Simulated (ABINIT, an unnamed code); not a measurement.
# Quasiparticle gap of WO3 (Pm-3m) in ABINIT, part 3 of 3

Wanted: ground state, empty states, screening and self-energy for WO3 (Pm-3m).

ABINIT 10.8.3; LDA and many-body steps on it, plane waves. Known limits of the many-body steps: not at the basis limit; no spin-orbit coupling; coarse k mesh.

So far. Step 4 (Empty states on the mesh, 4×4×4 mesh, 47 bands): On this mesh the gap is 0.537 eV. Step 5 (Screening, 4×4×4 mesh, 43 bands, screening to 98 eV): Local fields lower ε∞ by 4 %. On a Γ-centred mesh this coarse the value itself is usually too large, while a short band sum pulls it down.

### 6. Self-energy, 4×4×4 mesh, 43 bands, screening to 98 eV

The self-energy is evaluated for the states that the input lists, and the levels follow from it, in one-shot runs by the linearised quasiparticle equation.

This step: G0W0 on LDA, plane waves, norm-conserving pseudopotentials.

run.abi reads:

```
acell 3*1.0 Angstrom
rprim 
  3.806204750000 0.000000000000 0.000000000000
  0.000000000000 3.806204750000 0.000000000000
  0.000000000000 0.000000000000 3.806204750000
ntypat 2
znucl 74 8
natom 4
typat 1 2 2 2
xred 
  0.000000000000 0.000000000000 0.000000000000
  0.000000000000 0.000000000000 0.500000000000
  0.000000000000 0.500000000000 0.000000000000
  0.500000000000 0.000000000000 0.000000000000
pp_dirpath "pseudos"
pseudos "W.upf, O.upf"
ecut 36
ngkpt 4 4 4
nshiftk 1
shiftk 0 0 0
kptopt 1
chksymbreak 0
istwfk *1
occopt 1
irdwfk 1
optdriver 4
nband 43
gwcalctyp 0
ecutsigx 36
symsigma 1
nkptgw 2
kptgw 
  0.5000000000 0.5000000000 0.5000000000
  0.0000000000 0.0000000000 0.0000000000
bdgw 
  14 19
  14 19
ecuteps 3.6
irdscr 1
ppmodel 1
indata_prefix "in"
outdata_prefix "out"
tmpdata_prefix "tmp"
```

Launch:

```console
> OMP_NUM_THREADS=1 mpirun -n 4 abinit run.abi > log
```

Numbers of over 12 decimals in the logs are rounded to 6 here.

The program printed:

```text
.Version 10.8.3 of ABINIT. v10.8.2 released Aug 2026.

 Symmetries : space group Pm -3 m (#221); Bravais cP (primitive cubic)
[... echo of the input left out ...]
== DATASET  1 ==================================================================
-   mpi_nproc: 4, omp_nthreads: 1 (-1 if OMP is not activated)

--- !DatasetInfo
iteration_state: {dtset: 1, }
dimensions: {natom: 4, nkpt: 10, mband: 43, nsppol: 1, nspinor: 1, nspden: 1, mpw: 3887, }
cutoff_energies: {ecut:  36.0, pawecutdg:  -1.0, }
electrons: {nelect:   3.20000000E+01, charge:   0.00000000E+00, occopt:   1.00000000E+00, tsmear:   1.00000000E-02, }

 SIGMA: Calculation of the GW corrections

 Based on a program developped by R.W. Godby, V. Olevano, G. Onida, and L. Reining.
 Incorporated in ABINIT by V. Olevano, G.-M. Rignanese, and M. Torrent.
.Using double precision arithmetic ; gwpc =  8

[... cell and pseudopotentials left out ...]
--------------------------------------------------------------------------------

 ==== K-mesh for the wavefunctions ====
 Number of points in the irreducible wedge :    10
[... list of points left out ...]
 Together with 48 symmetry operations and time-reversal symmetry
 yields    64 points in the full Brillouin Zone.

 ==== Q-mesh for screening function ====
 Number of points in the irreducible wedge :    10
[... list of points left out ...]
 Together with 48 symmetry operations and time-reversal symmetry
 yields    64 points in the full Brillouin Zone.

 vcoul_init : cutoff-mode = AUXILIARY_FUNCTION
 q-points for optical limit:   1
     1)      0.000010    0.000020    0.000030
 setmesh: FFT mesh size selected  =    40x   40x   40
          total number of points  =        64000

 Number of electrons calculated from density =   32.0000; Expected =   32.0000
 average of density, n =  0.085996
 r_s =    1.4054
 omega_plasma =   28.2875 [eV]

 === KS Band Gaps ===
  >>>> For spin  1
   Minimum direct gap =   1.6020 [eV], located at k-point      :   0.0000  0.0000  0.0000
   Fundamental gap    =   0.5376 [eV], Top of valence bands at :   0.5000  0.5000  0.5000
                                       Bottom of conduction at :   0.0000  0.0000  0.0000
 SIGMA fundamental parameters:
 PLASMON POLE MODEL  1
 number of plane-waves for SigmaX                 3887
 number of plane-waves for SigmaC and W            123
 number of plane-waves for wavefunctions          3887
 number of bands                                    43
 number of independent spin polarizations            1
 number of spinorial components                      1
 number of k-points in IBZ                          10
 number of q-points in IBZ                          10
 number of symmetry operations                      48
 number of k-points in BZ                           64
 number of q-points in BZ                           64
 number of frequencies for dSigma/dE                 9
 frequency step for dSigma/dE [eV]                0.25
 number of omega for Sigma on real axis              0
 max omega for Sigma on real axis  [eV]           0.00
 zcut for avoiding poles [eV]                     0.10

 EPSILON^-1 parameters (SCR file):
 dimension of the eps^-1 matrix on file            123
 dimension of the eps^-1 matrix used               123
 number of plane-waves for wavefunctions          3887
 number of bands                                    43
 number of q-points in IBZ                          10
 number of frequencies                               2
 number of real frequencies                          1
 number of imag frequencies                          1

 matrix elements of self-energy operator (all in [eV])

 Perturbative Calculation

--- !SelfEnergy_ee
iteration_state: {dtset: 1, }
kpoint     : [   0.500,    0.500,    0.500, ]
spin       : 1
KS_gap     :    5.462
QP_gap     :    6.902
Delta_QP_KS:    1.440
data: !SigmaeeData |
     Band     E0 <VxcDFT>   SigX SigC(E0)      Z dSigC/dE  Sig(E)    E-E0       E
       14   3.469 -20.303 -25.341   5.615   0.744  -0.345 -19.874   0.429   3.898
       15   3.469 -20.303 -25.341   5.615   0.744  -0.345 -19.874   0.429   3.898
       16   3.469 -20.303 -25.341   5.615   0.744  -0.345 -19.874   0.429   3.898
       17   8.931 -19.316 -12.406  -4.484   0.770  -0.298 -17.447   1.869  10.800
       18   8.931 -19.316 -12.406  -4.484   0.770  -0.298 -17.447   1.869  10.800
       19   8.931 -19.316 -12.406  -4.484   0.770  -0.298 -17.447   1.869  10.800

--- !SelfEnergy_ee
iteration_state: {dtset: 1, }
kpoint     : [   0.000,    0.000,    0.000, ]
spin       : 1
KS_gap     :    1.602
QP_gap     :    2.819
Delta_QP_KS:    1.217
data: !SigmaeeData |
     Band     E0 <VxcDFT>   SigX SigC(E0)      Z dSigC/dE  Sig(E)    E-E0       E
       14   2.405 -20.293 -25.248   5.446   0.753  -0.329 -19.924   0.370   2.774
       15   2.405 -20.293 -25.248   5.446   0.753  -0.329 -19.924   0.370   2.774
       16   2.405 -20.293 -25.248   5.446   0.753  -0.329 -19.924   0.370   2.774
       17   4.007 -16.564 -11.423  -3.170   0.805  -0.242 -14.977   1.587   5.593
       18   4.007 -16.564 -11.423  -3.170   0.805  -0.242 -14.977   1.587   5.593
       19   4.007 -16.564 -11.423  -3.170   0.805  -0.242 -14.977   1.587   5.593

== END DATASET(S) ==============================================================
================================================================================

 -outvars: echo values of variables after computation  --------
           etotal      0.0000000000E+00
            nband          43
             nkpt          10
          spgroup         221
 [... the other variables as echoed above ...]

 Calculation completed.
```

Numbers from this step:

| Item | Value |
| --- | --- |
| G0W0 gap on the points computed | 1.695 eV |
| starting gap on the mesh | 0.5374 eV |
| k of the valence top | 0.5, 0.5, 0.5 |
| k of the conduction bottom | 0, 0, 0 |
| Z at the valence top | 0.744 |
| Z at the conduction bottom | 0.805 |
| least direct G0W0 gap on the computed points | 2.819 eV |

The gap on the mesh goes from 0.54 eV to 1.69 eV, a correction of +1.16 eV.

Limits: finite bands, cutoff and mesh; no spin-orbit coupling; coarse k mesh. v1 is the top filled band, c1 the lowest empty one. The levels before and after the correction (eV, zero at the valence-band top of each column):

|  | conduction bottom | valence top |
| --- | --- | --- |
| Kohn-Sham | 0.54 | 0.00 |
| G0W0 | 1.70 | 0.00 |

|  | level | energy (eV) |
| --- | --- | --- |
| Kohn-Sham | (0.5 0.5 0.5) v3-v1 | 0.000 |
| Kohn-Sham | (0.5 0.5 0.5) c1-c3 | 5.462 |
| Kohn-Sham | Γ v3-v1 | -1.065 |
| Kohn-Sham | Γ c1-c3 | 0.537 |
| G0W0 | (0.5 0.5 0.5) v3-v1 | 0.000 |
| G0W0 | (0.5 0.5 0.5) c1-c3 | 6.902 |
| G0W0 | Γ v3-v1 | -1.124 |
| G0W0 | Γ c1-c3 | 1.695 |

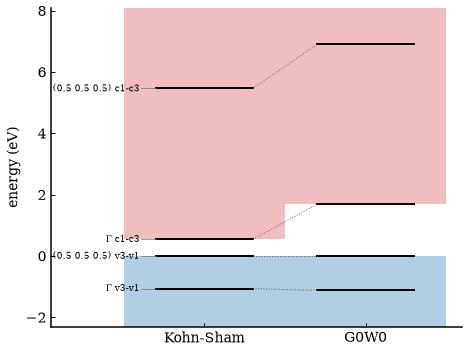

Levels before and after the correction. Shaded: valence and conduction bands.

### 8. Results

| Item | Value |
| --- | --- |
| LDA gap | 0.54 eV, indirect |
| G0W0 gap on the mesh | 1.69 eV |
| GW settings | 4×4×4 mesh, 43 bands, screening to 98 eV, Godby-Needs plasmon pole |
| known limits | not at the basis limit; no spin-orbit coupling; coarse k mesh |

G0W0 moves the gap on the mesh from 0.54 eV to 1.69 eV (+1.16 eV), with Z of 0.74 and 0.81 at the edges. Local fields lower the RPA ε∞ on this mesh from 17.21 to 16.54; a Γ-centred mesh this coarse tends to raise both, most where the direct gap is narrow, while a short band sum lowers them. Only 2 of the mesh's irreducible points were corrected, so a valley elsewhere could overtake. Bands and cutoff are finite, so the gap is not at the basis limit. The miss can reach some tenths of an eV and take either sign; the mesh is an error of its own. In the G0W0 run levels were corrected at 2 k points alone, so a gap called «on the mesh» is the least over those, and an edge elsewhere would be missed. The 4×4×4 mesh is coarse for this cell, which bears on the long-range parts of exchange and screening. The many-body steps are scalar-relativistic: spin-orbit coupling is not in them.

[Paths, hosts, dates, memory and timing lines, banners, echoed tables and standing remarks are left out of the program output.]

[Logs are printed without paths, hosts, clocks, repeated set-up lines and the standing remarks that a program may print on its own settings, such as how far it seeks lower states.]

[Runs of the session that timed out or met a known fault of the program may be left out.]

[Hosts, paths, dates, database ids (printed as entryN), source tags and the programs' standing remarks are cut or masked in the printed files.]

[G0W0 gaps are taken among the corrected bands and points alone; a level outside them can change the order at an edge.]

[Where the unnamed code stands beside ABINIT at settings called matched, ABINIT's density can come from a denser mesh and the files from another edition; pairs whose starting gaps differed by over 0.03 eV were left out, so agreement reads better than it is.]
